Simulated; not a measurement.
# Bands of ZnInGaO₄ along high-symmetry lines

ZnInGaO₄ (space group R3m, No. 160); a = 3.361 Å and c = 26.140 Å. The bands below were taken from a PBE calculation with spin–orbit coupling by the program (a plane-wave cutoff of 420 eV and 8 × 8 × 8 k-points). Dots are the computed points. Zero is the top of the valence band.

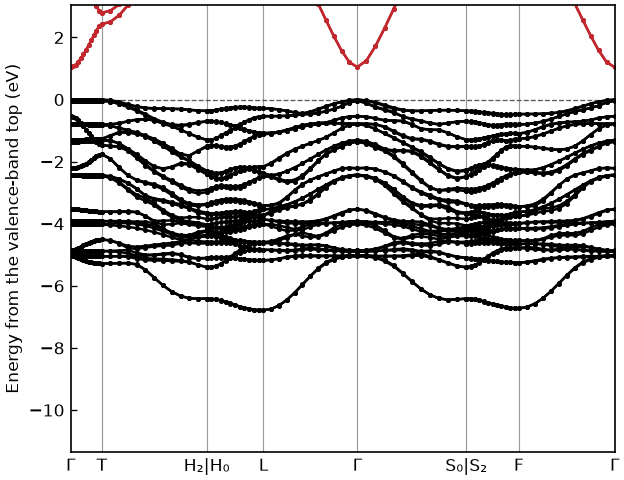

## Read from the plot

1. Where on the path is the highest filled state?
2. Where does the lowest empty state lie?
3. Is the gap on this path direct, and how large is it?

## Answers

1. At Γ.
2. At Γ.
3. Direct, 1.04 eV.

PBE as a rule gives too small a gap, so the measured one is probably larger. Whether ZnInGaO₄ takes this structure at room conditions isn't tested here.

The run (SCF, bands and DOS, PBE, spin-orbit, ZnInGaO4, 7 atoms, k-mesh 8×8×8, cutoff 420 eV, dense mesh 14×14×14) took 11 min on 2 threads of Arm Neoverse V2, shared host.
